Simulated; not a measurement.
# AlN (P6_3mc): Mg_Al, q = +1

How does the lattice of AlN (P6_3mc) respond to Mg_Al at charge +1, and which states lie at the filling edge? The model is a cell of 72 host atoms with 1 Al taken out and 1 Mg put in.

Program: an electronic-structure code. Level of theory: plane-wave PAW DFT, r2SCAN and HSE06; relaxation and single points of a defect supercell at fixed charge in a uniform background. Results are calculated unless marked as measured.

## 1. Starting point

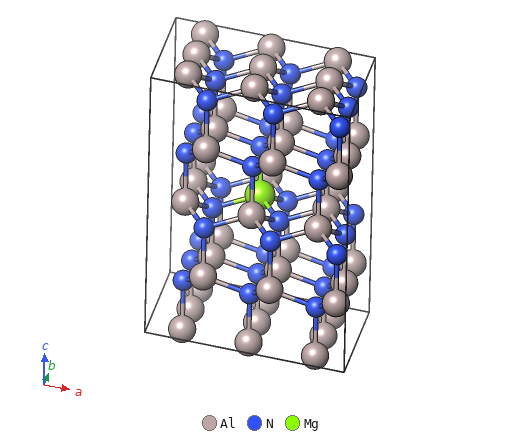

The cell as given, slightly off an axis (aluminium light grey, nitrogen blue, magnesium green). Some periodic images of atoms are drawn too.

The cell holds 72 atoms: 35 Al, 36 N and 1 Mg. Cell: a = 9.320 Å, b = 9.320 Å, c = 9.956 Å, α = 90.0°, β = 90.0°, γ = 120.0°. It derives from AlN (space group P6_3mc). Nearest the centre at fractional (0.444, 0.556, 0.500): Mg34 at 0.00 Å, N11 at 1.89 Å, N43 at 1.89 Å, N35 at 1.89 Å, N40 at 1.90 Å, Al9 at 3.07 Å, Al13 at 3.07 Å, Al41 at 3.07 Å. The cell carries charge +1.

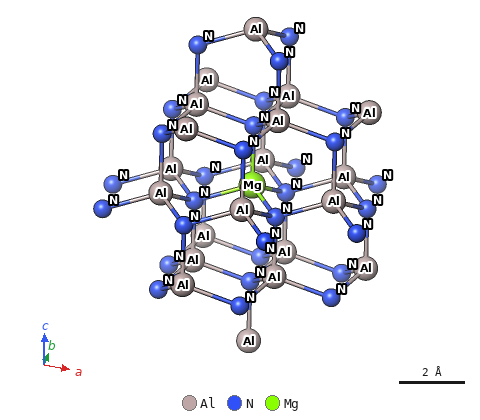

The atoms within 5 Å of the centre.

Structure file:

```xyz
72
Lattice="9.3196 0.0000 0.0000 -4.6598 8.0710 0.0000 0.0000 0.0000 9.9565" Properties=species:S:1:pos:R:3 pbc="T T T"
Al    1.5533    0.8968    2.4852
Al    0.0000    1.7936    4.9743
N     1.5533    0.8968    4.3848
N     0.0000    1.7936    1.8957
Al    1.5533    0.8968    7.4634
Al    0.0000    1.7936    9.9525
N     1.5533    0.8968    9.3631
N     0.0000    1.7936    6.8739
Al    0.0000    3.5871    2.4852
Al   -1.5533    4.4839    4.9743
N     0.0000    3.5871    4.3848
N    -1.5533    4.4839    1.8957
Al    0.0000    3.5871    7.4634
Al   -1.5533    4.4839    9.9525
N     0.0000    3.5871    9.3631
N    -1.5533    4.4839    6.8739
Al   -1.5533    6.2774    2.4852
Al   -3.1065    7.1742    4.9743
N    -1.5533    6.2774    4.3848
N    -3.1065    7.1742    1.8957
Al   -1.5533    6.2774    7.4634
Al   -3.1065    7.1742    9.9525
N    -1.5533    6.2774    9.3631
N    -3.1065    7.1742    6.8739
Al    4.6598    0.8968    2.4852
Al    3.1065    1.7936    4.9743
N     4.6598    0.8968    4.3848
N     3.1065    1.7936    1.8957
Al    4.6598    0.8968    7.4634
Al    3.1065    1.7936    9.9525
N     4.6598    0.8968    9.3631
N     3.1065    1.7936    6.8739
Al    3.1065    3.5871    2.4852
Mg    1.5533    4.4839    4.9743
N     3.1065    3.5871    4.3848
N     1.5533    4.4839    1.8957
Al    3.1065    3.5871    7.4634
Al    1.5533    4.4839    9.9525
N     3.1065    3.5871    9.3631
N     1.5533    4.4839    6.8739
Al    1.5533    6.2774    2.4852
Al    0.0000    7.1742    4.9743
N     1.5533    6.2774    4.3848
N     0.0000    7.1742    1.8957
Al    1.5533    6.2774    7.4634
Al    0.0000    7.1742    9.9525
N     1.5533    6.2774    9.3631
N     0.0000    7.1742    6.8739
Al    7.7663    0.8968    2.4852
Al    6.2130    1.7936    4.9743
N     7.7663    0.8968    4.3848
N     6.2130    1.7936    1.8957
Al    7.7663    0.8968    7.4634
Al    6.2130    1.7936    9.9525
N     7.7663    0.8968    9.3631
N     6.2130    1.7936    6.8739
Al    6.2130    3.5871    2.4852
Al    4.6598    4.4839    4.9743
N     6.2130    3.5871    4.3848
N     4.6598    4.4839    1.8957
Al    6.2130    3.5871    7.4634
Al    4.6598    4.4839    9.9525
N     6.2130    3.5871    9.3631
N     4.6598    4.4839    6.8739
Al    4.6598    6.2774    2.4852
Al    3.1065    7.1742    4.9743
N     4.6598    6.2774    4.3848
N     3.1065    7.1742    1.8957
Al    4.6598    6.2774    7.4634
Al    3.1065    7.1742    9.9525
N     4.6598    6.2774    9.3631
N     3.1065    7.1742    6.8739
```

The host's dielectric constants go in as inputs: (4.49, 4.49, 4.72) for the electrons alone, (8.15, 8.15, 9.65) with the ions, computed on the host (DFPT, PBEsol, on the r2SCAN cell), and a cell off the functional's own equilibrium shifts the ionic part.

The cell's shortest repeat is 9.3 Å.

## 2. Relaxing the atoms, r2SCAN

Random displacements of about 0.05 Å break the site symmetry at the start, so that the relaxation can reach a distorted minimum if there is one. Forces are taken at one point at (¼, ¼, ¼). The cell holds 1 electron fewer than the neutral one, with a uniform background that keeps it neutral on the whole.

qp1.relax/input.yaml

```yaml
crystal:
  lattice:
    - [3.10652185, 3.0e-08, 0.0]
    - [-1.55326095, 2.69032682, 0.0]
    - [0.0, 0.0, 4.97823886]
  atoms:
    - { symbol: Al, position: [0.666667, 0.333333, 0.499203] }
    - { symbol: Al, position: [0.333333, 0.666667, 0.999203] }
    - { symbol: "N", position: [0.666667, 0.333333, 0.880797] }
    - { symbol: "N", position: [0.333333, 0.666667, 0.380797] }
  supercell: [3, 3, 2]
  defects: [{ substitution: { at: 33, symbol: Mg } }]
total_charge: 1
basis:
  ecutwfc: 500
  xc_grid: 2
hamiltonian:
  xc: r2scan
  pseudopotentials: { kind: paw, paw: { folder: soft_1 } }
kpoints:
  mp_grid: { grid: [1, 1, 1], shift: [0.25, 0.25, 0.25] }
scf:
  occupations: { method: fixed }
  max_iter: 80
output:
  forces: true
  charged_corrections:
    epsilon: [4.49, 4.49, 4.72]
    static_epsilon: [8.15, 8.15, 9.65]
    defect_position: [0.444444, 0.555556, 0.499602]
relax:
  f_tol: 0.02
  max_steps: 60
  random_displacement: { amplitude: 0.05, seed: 2203 }
checkpoint:
  write: "../qp1.relax.run"
  compress: false
  write_wavefunctions: true
  write_every: 100000
```

Command:

```sh
$ dft run input.yaml --threads 8 --pin off --max-ram 18841MiB --backend cpu --events-out ev --progress --plain --runs-dir out
```

Numbers of over 12 decimals in the logs are rounded to 6 here.

What it wrote:

```text
[... repeated set-up lines and file paths are left out, and long positions are rounded to six places ...]
Engine: dft, aarch64-unknown-linux-gnu
Pseudopotentials: kind: paw
Pseudopotential: Al, paw, valence charge 3, recommended cutoff 500 eV (meta_gga), soft_1/Al.paw
Pseudopotential: N, paw, valence charge 5, recommended cutoff 500 eV (meta_gga), soft_1/N.paw
Pseudopotential: Mg, paw, valence charge 10, recommended cutoff 500 eV (meta_gga), soft_1/Mg.paw
Functional definition: r2SCAN
  parameter k0 = 0.174
  parameter k1 = 0.065
  parameter a1 = 4.9479
  exchange = r2scan_x(k0 = k0, k1 = k1, a1 = a1)
  correlation = r2scan_c
Crystal: 72 atoms, lattice volume = 748.907 Å³
Basis set: ecut = 500 eV, 18913 PW (Γ), exchange–correlation on 144×144×150 points (8 copies of the dense FFT grid, shifted against one another)
Bands: 219, of which v1, the nominal top of the filled ones, is band 147 counted from 1 (146 counted from 0)
Symmetry: 1 space group operations
k-points: 1
Non-local potential: Al, projectors of the file, l = 0: 2, l = 1: 2, l = 2: 1
Non-local potential: N, projectors of the file, l = 0: 2, l = 1: 2, l = 2: 1
Non-local potential: Mg, projectors of the file, l = 0: 3, l = 1: 2, l = 2: 1
PAW form: soft (Blöchl's): semilocal exchange-correlation on the pseudo side does not see the compensation charge
PAW frozen core: Al, regenerated for the run's functional (the file was generated under x = pbe(κ = 0.804, μ = 0.219515), c = pbe(β = 0.066725))
PAW frozen core: N, regenerated for the run's functional (the file was generated under x = pbe(κ = 0.804, μ = 0.219515), c = pbe(β = 0.066725))
PAW frozen core: Mg, regenerated for the run's functional (the file was generated under x = pbe(κ = 0.804, μ = 0.219515), c = pbe(β = 0.066725))
PAW one-centre angular grid: Al, 302 points (default); XC on 160 Gauss nodes
PAW one-centre angular grid: N, 302 points (default); XC on 160 Gauss nodes
PAW one-centre angular grid: Mg, 302 points (default); XC on 224 Gauss nodes
Initial density: superposition of atomic densities (chi_scale 0.1, normalization cell, long waves kept (reshape's long-wave potential 0.25 eV rms))
Initial wavefunctions: pseudopotential atomic-orbital guess
Functional: x = r2scan, c = r2scan; τ floored in thin density (d = 2e-4 eV/Å³)
SCF iter   1: F=—  HF=-34852.330262 eV  |F-HF|=—  |Δ(HF+E_count)|=         —  Δρ=1.36e-1  dr2=1.76e2  dr2_τ=1.93e1  ethr=3.10e-3  ⟨swp⟩=5.0  Hψ=692  notcnv=0  defer=68
preconditioner: auto → Resta (q_TF=auto, 2.335 Å⁻¹)  ε∞=3.3  [insulator: Δε(μ)=0.085 eV  Ē_g=15.197 eV  n_scr=156 (ndim 8)  ℏωp=22.9 eV  f_vac=0.000  ε∞_Penn≈3.3]
SCF iter   2: F=—  HF=-34809.192228 eV  |F-HF|=—  |Δ(HF+E_count)|=    4.31e1  Δρ=5.06e-2  dr2=1.54e1  dr2_τ=4.02e0  ethr=3.10e-3  ⟨swp⟩=3.0  Hψ=382  notcnv=0  defer=68
SCF iter   3: F=—  HF=-34813.355695 eV  |F-HF|=—  |Δ(HF+E_count)|=    4.16e0  Δρ=3.24e-2  dr2=9.02e0  dr2_τ=7.78e-1  ethr=3.10e-3  ⟨swp⟩=3.0  Hψ=301  notcnv=0  defer=69
SCF iter   4: F=—  HF=-34813.117619 eV  |F-HF|=—  |Δ(HF+E_count)|=   2.38e-1  Δρ=2.20e-2  dr2=4.92e0  dr2_τ=3.54e-1  ethr=3.07e-3  ⟨swp⟩=2.0  Hψ=339  notcnv=0  defer=68
SCF iter   5: F=—  HF=-34813.641787 eV  |F-HF|=—  |Δ(HF+E_count)|=   5.24e-1  Δρ=2.64e-2  dr2=8.73e0  dr2_τ=4.16e-1  ethr=1.68e-3  ⟨swp⟩=3.0  Hψ=222  notcnv=0  defer=68
SCF iter   6: F=—  HF=-34812.881600 eV  |F-HF|=—  |Δ(HF+E_count)|=   7.60e-1  Δρ=8.93e-3  dr2=8.25e-1  dr2_τ=2.33e-2  ethr=1.68e-3  ⟨swp⟩=2.0  Hψ=230  notcnv=0  defer=69
SCF iter   7: F=—  HF=-34812.795697 eV  |F-HF|=—  |Δ(HF+E_count)|=   8.59e-2  Δρ=5.38e-3  dr2=2.63e-1  dr2_τ=4.70e-3  ethr=2.81e-4  ⟨swp⟩=2.0  Hψ=152  notcnv=0  defer=69
SCF iter   8: F=—  HF=-34812.789036 eV  |F-HF|=—  |Δ(HF+E_count)|=   6.66e-3  Δρ=5.67e-3  dr2=4.05e-1  dr2_τ=1.21e-2  ethr=8.94e-5  ⟨swp⟩=4.0  Hψ=265  notcnv=0  defer=70
SCF iter   9: F=—  HF=-34812.780818 eV  |F-HF|=—  |Δ(HF+E_count)|=   8.22e-3  Δρ=4.02e-3  dr2=1.53e-1  dr2_τ=5.30e-3  ethr=8.94e-5  ⟨swp⟩=2.0  Hψ=152  notcnv=0  defer=70
SCF iter  10: F=—  HF=-34812.773699 eV  |F-HF|=—  |Δ(HF+E_count)|=   7.12e-3  Δρ=1.21e-3  dr2=2.04e-2  dr2_τ=1.14e-3  ethr=5.19e-5  ⟨swp⟩=2.0  Hψ=153  notcnv=0  defer=70
SCF iter  11: F=—  HF=-34812.772503 eV  |F-HF|=—  |Δ(HF+E_count)|=   1.20e-3  Δρ=6.35e-4  dr2=3.66e-3  dr2_τ=1.41e-4  ethr=6.93e-6  ⟨swp⟩=2.0  Hψ=153  notcnv=0  defer=70
SCF iter  12: F=—  HF=-34812.771795 eV  |F-HF|=—  |Δ(HF+E_count)|=   7.08e-4  Δρ=3.13e-4  dr2=8.46e-4  dr2_τ=1.93e-5  ethr=1.24e-6  ⟨swp⟩=1.0  Hψ=219  notcnv=0  defer=69
SCF iter  13: F=—  HF=-34812.771830 eV  |F-HF|=—  |Δ(HF+E_count)|=   3.49e-5  Δρ=3.97e-4  dr2=1.84e-3  dr2_τ=6.49e-5  ethr=2.88e-7  ⟨swp⟩=3.0  Hψ=262  notcnv=0  defer=69
SCF iter  14: F=—  HF=-34812.771766 eV  |F-HF|=—  |Δ(HF+E_count)|=   6.41e-5  Δρ=1.02e-4  dr2=1.21e-4  dr2_τ=5.97e-6  ethr=2.88e-7  ⟨swp⟩=1.0  Hψ=151  notcnv=0  defer=69
SCF iter  15: F=—  HF=-34812.771760 eV  |F-HF|=—  |Δ(HF+E_count)|=   5.57e-6  Δρ=4.19e-5  dr2=1.85e-5  dr2_τ=4.21e-7  ethr=4.10e-8  ⟨swp⟩=1.0  Hψ=151  notcnv=0  defer=69
SCF iter  16: F=-34812.771759 eV  HF=-34812.771759 eV  |F-HF|=9.73e-7  |Δ(HF+E_count)|=   6.12e-7  Δρ=1.30e-5  dr2=1.44e-6  dr2_τ=5.51e-8  ethr=3.40e-9  ⟨swp⟩=3.0  Hψ=516  notcnv=0
SCF 1 converged in 16 iterations: F = -34812.771759 eV  dr2 = 1.44e-6
  greatest PAW one-centre occupation: 1.000 electrons in one spin orbital (limit 2), on the Mg atom at site 33 (counted from 0), in its partial waves of l = 0
relax step   1: F+E_penalty+E_count = -34812.77175852 eV  Δ(F+E_penalty+E_count) = +0.000e0 eV  max|allowed force component| = 3.205e0 eV/Å  Δτ_max = 0.0000 Å  (16 SCF iters, dr2 threshold 1.00e-5 eV, accepted)
[... the SCF cycles and remarks between the steps are left out from here to the last step ...]
relax step   2: F+E_penalty+E_count = -34814.57694901 eV  Δ(F+E_penalty+E_count) = -1.805e0 eV  max|allowed force component| = 1.613e0 eV/Å  Δτ_max = 0.0788 Å  (13 SCF iters, dr2 threshold 1.00e-4 eV, accepted)
relax step   3: F+E_penalty+E_count = -34815.24643286 eV  Δ(F+E_penalty+E_count) = -6.695e-1 eV  max|allowed force component| = 8.463e-1 eV/Å  Δτ_max = 0.2000 Å  (14 SCF iters, dr2 threshold 1.00e-4 eV, accepted)
relax step   4: F+E_penalty+E_count = -34815.36688186 eV  Δ(F+E_penalty+E_count) = -1.204e-1 eV  max|allowed force component| = 3.539e-1 eV/Å  Δτ_max = 0.2000 Å  (48 SCF iters, dr2 threshold 1.00e-4 eV, accepted)
relax step   5: F+E_penalty+E_count = -34815.36401252 eV  Δ(F+E_penalty+E_count) = +2.869e-3 eV  max|allowed force component| = 2.924e-1 eV/Å  Δτ_max = 0.0687 Å  (12 SCF iters, dr2 threshold 2.19e-5 eV, rejected (line search))
relax step   6: F+E_penalty+E_count = -34815.38311079 eV  Δ(F+E_penalty+E_count) = -1.623e-2 eV  max|allowed force component| = 3.404e-2 eV/Å  Δτ_max = 0.0336 Å  (21 SCF iters, accepted)
SCF iter   1: F=—  HF=-34815.384086 eV  |F-HF|=—  |Δ(HF+E_count)|=         —  Δρ=5.33e-4  dr2=2.90e-3  dr2_τ=1.27e-3  ethr=2.38e-4  ⟨swp⟩=4.0  Hψ=279  notcnv=0  defer=69
SCF iter   2: F=—  HF=-34815.386536 eV  |F-HF|=—  |Δ(HF+E_count)|=   2.45e-3  Δρ=3.04e-3  dr2=1.04e-1  dr2_τ=3.74e-3  ethr=9.86e-7  ⟨swp⟩=3.0  Hψ=373  notcnv=0  defer=68
SCF iter   3: F=—  HF=-34815.385200 eV  |F-HF|=—  |Δ(HF+E_count)|=   1.34e-3  Δρ=3.25e-3  dr2=1.39e-1  dr2_τ=4.17e-3  ethr=9.86e-7  ⟨swp⟩=2.0  Hψ=267  notcnv=0  defer=63
SCF iter   4: F=—  HF=-34815.384144 eV  |F-HF|=—  |Δ(HF+E_count)|=   1.06e-3  Δρ=8.75e-4  dr2=8.80e-3  dr2_τ=1.15e-3  ethr=9.86e-7  ⟨swp⟩=1.0  Hψ=156  notcnv=0  defer=63
SCF iter   5: F=—  HF=-34815.383972 eV  |F-HF|=—  |Δ(HF+E_count)|=   1.73e-4  Δρ=2.57e-4  dr2=8.16e-4  dr2_τ=6.88e-5  ethr=9.86e-7  ⟨swp⟩=1.0  Hψ=156  notcnv=0  defer=63
SCF iter   6: F=—  HF=-34815.383965 eV  |F-HF|=—  |Δ(HF+E_count)|=   6.89e-6  Δρ=2.30e-4  dr2=6.93e-4  dr2_τ=1.25e-5  ethr=2.78e-7  ⟨swp⟩=1.0  Hψ=156  notcnv=0  defer=63
SCF iter   7: F=—  HF=-34815.383949 eV  |F-HF|=—  |Δ(HF+E_count)|=   1.56e-5  Δρ=1.06e-4  dr2=1.32e-4  dr2_τ=1.74e-6  ethr=2.36e-7  ⟨swp⟩=1.0  Hψ=156  notcnv=0  defer=63
SCF iter   8: F=—  HF=-34815.383942 eV  |F-HF|=—  |Δ(HF+E_count)|=   7.14e-6  Δρ=6.06e-5  dr2=3.71e-5  dr2_τ=1.83e-6  ethr=4.48e-8  ⟨swp⟩=2.0  Hψ=160  notcnv=0  defer=63
SCF iter   9: F=—  HF=-34815.383434 eV  |F-HF|=—  |Δ(HF+E_count)|=   5.09e-4  Δρ=3.97e-5  dr2=2.10e-5  dr2_τ=3.94e-7  ethr=1.26e-8  ⟨swp⟩=1.0  Hψ=156  notcnv=0  defer=63
SCF iter  10: F=—  HF=-34815.383433 eV  |F-HF|=—  |Δ(HF+E_count)|=   4.88e-7  Δρ=1.51e-5  dr2=2.94e-6  dr2_τ=4.78e-8  ethr=7.15e-9  ⟨swp⟩=1.0  Hψ=156  notcnv=0  defer=63
SCF iter  11: F=—  HF=-34815.383433 eV  |F-HF|=—  |Δ(HF+E_count)|=   2.23e-8  Δρ=2.12e-5  dr2=5.27e-6  dr2_τ=1.73e-7  ethr=1.00e-9  ⟨swp⟩=2.0  Hψ=161  notcnv=0  defer=63
SCF iter  12: F=-34815.383433 eV  HF=-34815.383433 eV  |F-HF|=1.67e-8  |Δ(HF+E_count)|=   1.09e-7  Δρ=1.77e-6  dr2=2.86e-8  dr2_τ=1.85e-9  ethr=3.40e-11  ⟨swp⟩=2.0  Hψ=526  notcnv=0
SCF 7 converged in 12 iterations: F = -34815.383433 eV  dr2 = 2.86e-8
relax step   7: F+E_penalty+E_count = -34815.38343293 eV  Δ(F+E_penalty+E_count) = -3.221e-4 eV  max|allowed force component| = 7.880e-3 eV/Å  Δτ_max = 0.0062 Å  (12 SCF iters, accepted)
NSCF: frozen V_eff on 1 k-points
the band table was solved once a step of the walk had ended and its energy, with any forces and stress, was formed, with the checks that follow a solve (1191 applications of the Hamiltonian). They found nothing against the state; [...]
iter 1 solved again at ethr=9.11e-12 eV; its pass at ethr=3.10e-3 eV (dr2=2.68e-8 eV) is discarded
SCF iter   1: F=—  HF=-34815.383433 eV  |F-HF|=—  |Δ(HF+E_count)|=         —  Δρ=1.78e-6  dr2=2.89e-8  dr2_τ=1.88e-9  ethr=9.11e-12  ⟨swp⟩=1.0  Hψ=608  notcnv=0
SCF iter   2: F=—  HF=-34815.383433 eV  |F-HF|=—  |Δ(HF+E_count)|=   3.96e-8  Δρ=1.41e-5  dr2=2.62e-6  dr2_τ=8.37e-8  ethr=9.11e-12  ⟨swp⟩=3.0  Hψ=516  notcnv=0  recentre
SCF iter   3: F=—  HF=-34815.383433 eV  |F-HF|=—  |Δ(HF+E_count)|=   3.31e-8  Δρ=6.33e-6  dr2=5.27e-7  dr2_τ=1.74e-8  ethr=9.11e-12  ⟨swp⟩=2.0  Hψ=266  notcnv=0
SCF iter   4: F=—  HF=-34815.383433 eV  |F-HF|=—  |Δ(HF+E_count)|=   3.73e-9  Δρ=3.52e-6  dr2=1.31e-7  dr2_τ=5.81e-9  ethr=9.11e-12  ⟨swp⟩=1.0  Hψ=156  notcnv=0
SCF iter   5: F=-34815.383433 eV  HF=-34815.383433 eV  |F-HF|=1.62e-9  |Δ(HF+E_count)|=  6.77e-10  Δρ=6.58e-7  dr2=3.48e-9  dr2_τ=1.92e-10  ethr=9.11e-12  ⟨swp⟩=1.0  Hψ=379  notcnv=0
SCF 8 converged in 5 iterations: F = -34815.383433 eV  dr2 = 3.48e-9
NSCF: frozen V_eff on 1 k-points
the band table was solved once a step of the walk had ended and its energy, with any forces and stress, was formed, with the checks that follow a solve (790 applications of the Hamiltonian). They found nothing against the state; [...]
SCF converged after 5 iterations
Free energy (F): -34815.383433 eV
Harris-Foulkes:  -34815.383433 eV  (|F-HF|=1.62e-9)
Internal energy: -34815.383433 eV  (E = F + TS)
E sigma→0 (E₀):  -34815.383433 eV
Fermi energy:    6.714642 eV
--- Per-component energies (eV) ---
  E_band       = 62.328374
  E_kinetic    = 5708.163258
  E_local      = -9478.851220  (includes V_loc(G=0)·N_el)
  E_nonlocal   = 1757.718048
  E_hartree    = 3509.438931
  E_xc         = -3445.580727
  E_vxc        = -4233.694416  (∫ρ·V_xc dr)
  E_paw        = -21606.406138  (= ΣΔE_a)
  E_vpaw       = -936.960573  (= ΣTr[D̂ρ^β])
  E_aug_tail   = 0.000378  (compensation charges beyond the density's cutoff)
  E_vtau       = 227.075184  (kinetic-family band-sum trace: ∫τ·v_τ [+ j·A + Jᵃ·Aᵃ] dr)
  E_ewald      = -11256.671639
  E_core_change = -3.194324  (= ΣΔE_core)
  E_smearing   = -0.000000  (= −TS)
  E_closure    = 0.000000  (closes the sum)
  E_deformation_potential = 17.233090  (in the stress; not in F)
  Σ components = -34815.383433   (vs F -34815.383433, Δ=0.00e0)
--- Forces (eV/Å), atoms counted from 1 ---
  atom   1  Al    -0.00071278     0.00145207     0.00081967
  atom   2  Al     0.00273662    -0.00246845     0.00561663
  [... 6 atoms left out ...]
  atom   9  Al    -0.00292543    -0.00017784    -0.00386092
  [... 1 atom left out ...]
  atom  11  N     -0.00494193    -0.00314879    -0.00536156
  [... 1 atom left out ...]
  atom  13  Al     0.00268920     0.00117418     0.00630262
  [... 20 atoms left out ...]
  atom  34  Mg     0.00376703     0.00386759     0.00315862
  atom  35  N      0.00366785    -0.00020219     0.00257191
  [... 1 atom left out ...]
  atom  37  Al    -0.00470673     0.00207155     0.00082514
  [... 2 atoms left out ...]
  atom  40  N      0.00314281    -0.00028240    -0.00769204
  atom  41  Al     0.00064676     0.00185464    -0.00356251
  [... 1 atom left out ...]
  atom  43  N      0.00275648    -0.00143381     0.00229746
  [... 1 atom left out ...]
  atom  45  Al    -0.00076328    -0.00405239     0.00010585
  [... 27 atoms left out ...]
  max |Σ_I F_I| component: 1.22e-2 eV/Å
--- Charged-cell corrections in eV (Makov–Payne, q = +1.000 e, ε = [8.150, 8.150, 9.650]) ---
  F (periodic)     = -34815.383433  (uncorrected; the corrections below are reported, never added to it)
  E_corr1          = +0.262777  (monopole, q²α_M/2ε̄L, of the cell on which ε is isotropic)
  F Makov-Payne    = -34815.120655  (F + E_corr1; no measured alignment; for a localised charge, not one spread in a band: unchecked)
  no potential alignment in this run, which stands beside a crystal: run the host's input off dft write-host-input, and read the two finished runs by dft place-levels (neither reads a slab, a wire or a sheet, whose cell leaves a vacuum)
--- Band table (eV) ---
  k-point 0: bands = ["-68.2592", "-33.4087", "-33.3707", "-33.3565", [... 211 left out ...] "17.7811", "17.8520", "17.8879", "17.9160"]
--- Relaxed structure (7 steps of the walk, 6 accepted, 0 SCFs on fresh bases) ---
  F+E_penalty+E_count = -34815.38343293 eV   max|allowed force component| = 7.880e-3 eV/Å
  atoms:
    - { symbol: Al, position: [0.221638, 0.111413, 0.249982] }
    - { symbol: Al, position: [0.110159, 0.222627, 0.499425] }
    [... 6 atoms left out ...]
    - { symbol: Al, position: [0.218149, 0.442757, 0.250143] }
    [... 1 atom left out ...]
    - { symbol: N, position: [0.207775, 0.438169, 0.437376] }
    [... 1 atom left out ...]
    - { symbol: Al, position: [0.219220, 0.443162, 0.749841] }
    [... 20 atoms left out ...]
    - { symbol: Mg, position: [0.443752, 0.555354, 0.495845] }
    - { symbol: N, position: [0.564592, 0.436213, 0.437752] }
    [... 1 atom left out ...]
    - { symbol: Al, position: [0.557296, 0.442784, 0.751112] }
    [... 2 atoms left out ...]
    - { symbol: N, position: [0.446129, 0.556102, 0.707299] }
    - { symbol: Al, position: [0.555188, 0.778525, 0.249318] }
    [... 1 atom left out ...]
    - { symbol: N, position: [0.563203, 0.794413, 0.437928] }
    [... 1 atom left out ...]
    - { symbol: Al, position: [0.557496, 0.781166, 0.750862] }
    [... 27 atoms left out ...]
```

The job ended after 1.8 min (8 threads of Arm Neoverse V1, shared host; peak memory 1.7 GiB).

(Part 1 of 2 ends here.)

[Logs are printed without paths, hosts, clocks, repeated set-up lines and the standing remarks that a program may print on its own settings, such as how far it seeks lower states.]

[Hosts, paths, dates, database ids (printed as entryN), source tags and the programs' standing remarks are cut or masked in the printed files.]

[A defect's name tells the site on which it was built; relaxed atoms can leave that site.]

[For some hosts the program warned that the k-mesh of the response run may be too coarse for force constants and the static dielectric constant; such warnings are not shown here.]
